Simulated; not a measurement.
## Single-point calculation of LiH

The run: single-point calculation of LiH (2 atoms in the cell). Method and program: DFT r2SCAN, scalar-relativistic, plane waves, PAW, no spin polarisation.

The structure derives from an entry of the Crystallography Open Database. It belongs to a series of runs on one base structure; here: strain -0.050 along x and y, +0.000 along z, atoms carried along. Figures and captions count atoms from 1; the log counts them from 0 in places.

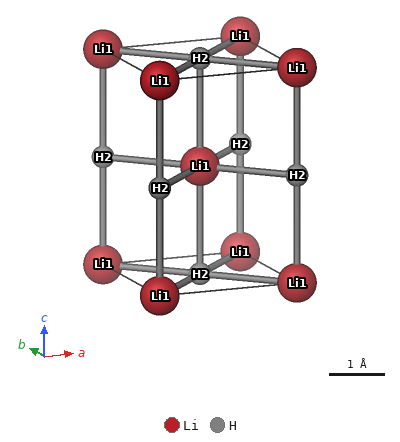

*The input geometry (ball-and-stick view of the cell 2 times as large as that of the calculation, set on its symmetry axes, seen slightly off an axis; atoms are numbered from 1 in the order of the input). An atom can appear more than once, as a periodic image.*

Near neighbours in the periodic cell (some may lie outside the picture): Li has 6 H at 1.93 to 2.03 Å; H has 6 Li at 1.93 to 2.03 Å.

## The input
```yaml
crystal:
  lattice:
    - [0.0, 1.930875, 2.0325]
    - [1.930875, 0.0, 2.0325]
    - [1.930875, 1.930875, 0.0]
  atoms:
    - { symbol: Li, position: [0.0, 0.0, 0.0] }
    - { symbol: H, position: [0.5, 0.5, 0.5] }
basis:
  ecutwfc: 500
kpoints:
  mp_grid: { grid: [10, 10, 10] }
hamiltonian:
  xc: r2scan
scf:
  occupations: { method: gaussian, width: 0.05 }
output:
  forces: true
  stress: true
  eigenvalues: true
  write_density: true
  write_potential: true
  elf: true
  volumetric_format: npy
```

Machine: 1 thread of Oxide Virtual Turin-like (Zen 5), 32 GiB of memory available, shared host.

Launch command:
```bash
dft run input.yaml --threads 1 --pin off --max-ram 2560MiB --backend cpu --events-out ev --progress --plain --runs-dir out
```

## Log
```
Engine: dft, x86_64-unknown-linux-gnu
Pseudopotentials: kind: paw
Pseudopotential: Li, paw, valence charge 3, recommended cutoff 500 eV (meta_gga), Li.paw
Pseudopotential: H, paw, valence charge 1, recommended cutoff 500 eV (meta_gga), H.paw
Functional definition: r2SCAN
  parameter k0 = 0.174
  parameter k1 = 0.065
  parameter a1 = 4.9479
  exchange = r2scan_x(k0 = k0, k1 = k1, a1 = a1)
  correlation = r2scan_c
Crystal: 2 atoms, lattice volume = 15.155 Å³
Basis set: ecut = 500 eV, 371 PW (Γ), exchange–correlation on 96×96×80 points (64 copies of the dense FFT grid, shifted against one another)
Bands: 6, of which v1, the nominal top of the filled ones, is band 2 counted from 1 (1 counted from 0)
Symmetry: 16 space group operations
Space group: I4/mmm (ITA 139), of the structure as read, at distance tolerance 2.5e-5 Å
k-points: 102 of 1000
Non-local potential: Li, projectors of the file, l = 0: 3, l = 1: 2, l = 2: 1
Non-local potential: H, projectors of the file, l = 0: 2, l = 1: 1
PAW form: soft (Blöchl's): semilocal exchange-correlation on the pseudo side does not see the compensation charge
PAW one-centre angular grid: Li, 302 points (default); XC on 327 of its mesh's 2665 points in the sphere
PAW one-centre angular grid: H, 302 points (default); XC on 160 Gauss nodes
Initial density: superposition of atomic densities (neutral atoms: chi_scale 0, normalization atom), corrected by the library's trained network
Initial wavefunctions: pseudopotential atomic-orbital guess
Functional: x = r2scan, c = r2scan; τ floored in thin density (d = 2e-4 eV/Å³)
SCF iter   1: F=—  HF=-221.962088 eV  |F-HF|=—  |Δ(HF+E_count)|=         —  Δρ=3.67e-3  dr2=1.43e-3  dr2_τ=2.66e-3  ethr=1.77e-3  ⟨swp⟩=5.2  Hψ=5052  notcnv=0
preconditioner: auto → none  [insulator: Δε(μ)=2.660 eV  Ē_g=15.756 eV  σ=0.050 eV  W_gap=1.00  n_scr=0 (ndim 8)  ℏωp=13.5 eV  f_vac=0.000  D(μ)=0.00/eV (n_scr^D=0)  ε∞_Penn≈1.7]
SCF iter   2: F=—  HF=-222.002237 eV  |F-HF|=—  |Δ(HF+E_count)|=   4.01e-2  Δρ=3.18e-3  dr2=1.46e-3  dr2_τ=1.06e-5  ethr=3.57e-5  ⟨swp⟩=2.0  Hψ=2040  notcnv=0
SCF iter   3: F=—  HF=-222.002834 eV  |F-HF|=—  |Δ(HF+E_count)|=   5.97e-4  Δρ=6.35e-4  dr2=2.88e-5  dr2_τ=2.44e-6  ethr=3.57e-5  ⟨swp⟩=2.0  Hψ=1122  notcnv=0
SCF iter   4: F=—  HF=-222.002838 eV  |F-HF|=—  |Δ(HF+E_count)|=   3.68e-6  Δρ=2.95e-4  dr2=9.19e-6  dr2_τ=2.96e-7  ethr=7.19e-7  ⟨swp⟩=1.0  Hψ=612  notcnv=0
iter 5 did not close the SCF: its close was put off for the readings that it lacked (scf_convergence_deferred on its scf_iter line)
SCF iter   5: F=-222.002838 eV  HF=-222.002838 eV  |F-HF|=1.47e-8  |Δ(HF+E_count)|=   1.41e-7  Δρ=1.12e-5  dr2=1.67e-8  dr2_τ=4.64e-10  ethr=2.30e-7  ⟨swp⟩=1.8  Hψ=695  notcnv=0
SCF iter   6: F=-222.002838 eV  HF=-222.002838 eV  |F-HF|=7.85e-10  |Δ(HF+E_count)|=   1.68e-8  Δρ=3.94e-6  dr2=2.22e-9  dr2_τ=2.74e-11  ethr=4.17e-10  ⟨swp⟩=3.9  Hψ=2140  notcnv=0
SCF 1 converged in 6 iterations: F = -222.002838 eV  dr2 = 2.22e-9
  greatest PAW one-centre occupation: 0.999 electrons in one spin orbital (limit 2), on the Li atom at site 0 (counted from 0), in its partial waves of l = 0
```

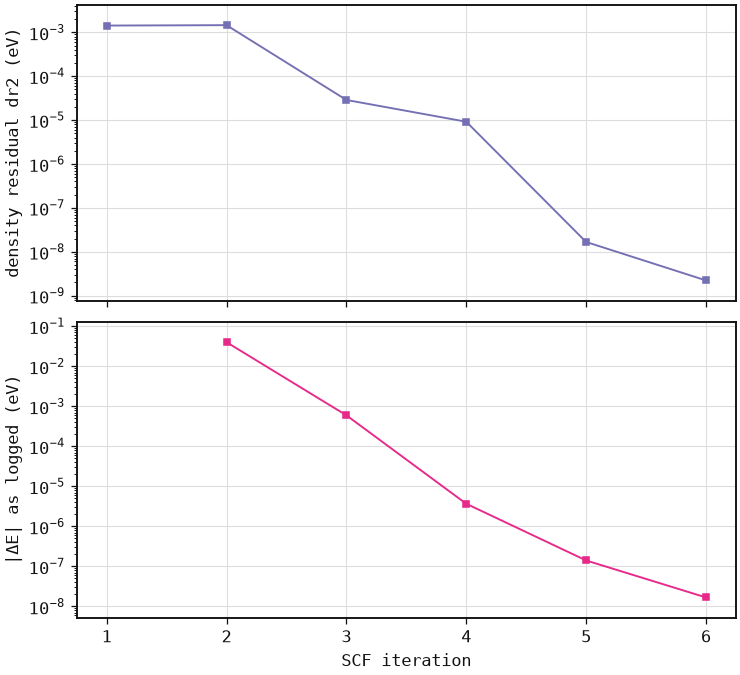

*Convergence of the self-consistent field: density residual dr2 and size of the energy change against the SCF iteration.*

The residual falls almost steadily, with no more than small rises.

```
SCF converged after 6 iterations
Free energy (F): -222.002838 eV
Harris-Foulkes:  -222.002838 eV  (|F-HF|=7.85e-10)
Internal energy: -222.002838 eV  (E = F + TS)
E sigma→0 (E₀):  -222.002838 eV
Fermi energy:    2.396262 eV
--- Per-component energies (eV) ---
  E_band       = -92.784369
  E_kinetic    = 36.822079
  E_local      = -122.781437  (includes V_loc(G=0)·N_el)
  E_nonlocal   = -31.697724
  E_hartree    = 34.321350
  E_xc         = -20.315876
  E_vxc        = -28.484790  (∫ρ·V_xc dr)
  E_paw        = -22.393968  (= ΣΔE_a)
  E_vpaw       = -16.679018  (= ΣTr[D̂ρ^β])
  E_aug_tail   = -0.000591  (compensation charges beyond the density's cutoff)
  E_vtau       = 1.394417  (kinetic-family band-sum trace: ∫τ·v_τ [+ j·A + Jᵃ·Aᵃ] dr)
  E_ewald      = -95.956670
  E_smearing   = -0.000000  (= −TS)
  E_closure    = 0.000000  (closes the sum)
  Σ components = -222.002838   (vs F -222.002838, Δ=0.00e0)
--- Forces (eV/Å), atoms counted from 1 ---
  atom   1  Li    -0.00000000     0.00000000    -0.00000000
  atom   2  H      0.00000000    -0.00000000     0.00000000
  max |Σ_I F_I| component: 7.40e-31 eV/Å
--- Stress (GPa, compression-positive) ---
        3.928391       0.000000       0.000000
        0.000000       3.928391       0.000000
        0.000000       0.000000      -0.346918
  P = ⅓ Tr σ = 2.5033 GPa (25.033 kbar)
--- Band table (eV; the first three rows and the last of 102) ---
  k-point 0: bands = ["-44.7520", "-4.9912", "19.0424", "20.4552", "20.4552", "20.9624"]
  k-point 1: bands = ["-44.7466", "-4.8018", "17.1243", "19.7080", "20.1319", "20.2596"]
  k-point 2: bands = ["-44.7324", "-4.2483", "13.4571", "18.2864", "19.4581", "19.6340"]
  k-point 101: bands = ["-44.6854", "0.4857", "3.8836", "13.4167", "13.4167", "16.8716"]
```

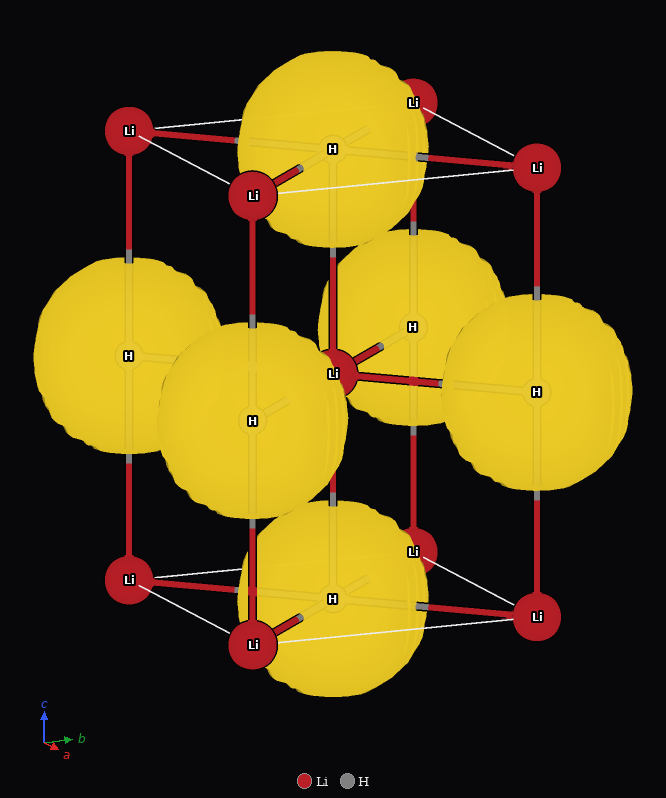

*Isosurface of the electron localisation function at 0.9 (yellow), seen slightly off an axis. Core shells and regions of very low density are left out. Sticks mark near contacts. The outline is the cell set on symmetry axes.*

Along the contacts the grid gives the following. Li–H (1.93 Å): the ELF climbs to about 1 towards the hydrogen, as it does in any bond to H. The fields are those of the smooth PAW valence density.

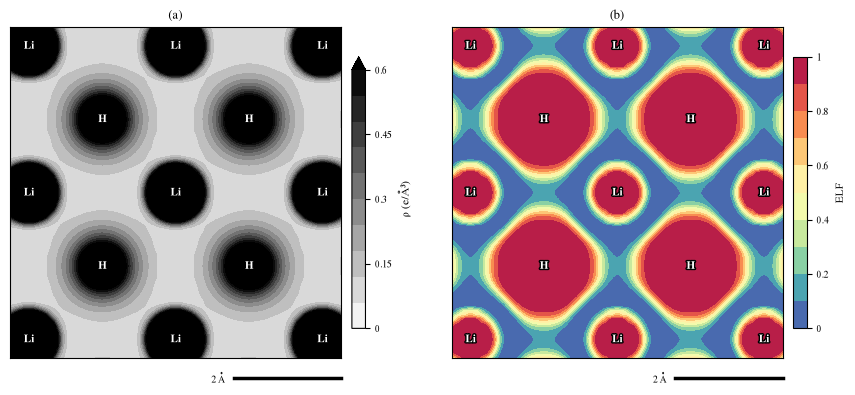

*(a) valence pseudo-density; (b) ELF on the (001) plane of the conventional cell.*

The section cuts through Li and H sites. Li–H (1.93 Å): ρ is about 0.14 e/Å³ halfway; the ELF climbs to about 1 towards the hydrogen. Away from the nuclei the density in this plane falls to 0.07 e/Å³ at its lowest. The strong features right at Li lie inside the PAW spheres (semicore, d or f shells) and say nothing about bonding.

## Key numbers

| quantity | value |
| --- | --- |
| outcome | converged |
| space group (tolerance 0.01 Å) | I4/mmm (139) |
| electrons treated | 4 |
| free energy | −222.0028 eV |
| Fermi energy | 2.396 eV |
| gap on the k-point mesh | 2.98 eV |
| pressure | 2.50 GPa |
| largest force (length of the vector) | under 0.001 eV/Å |
| wall time | 3.1 s |
| peak memory | 0.32 GiB |
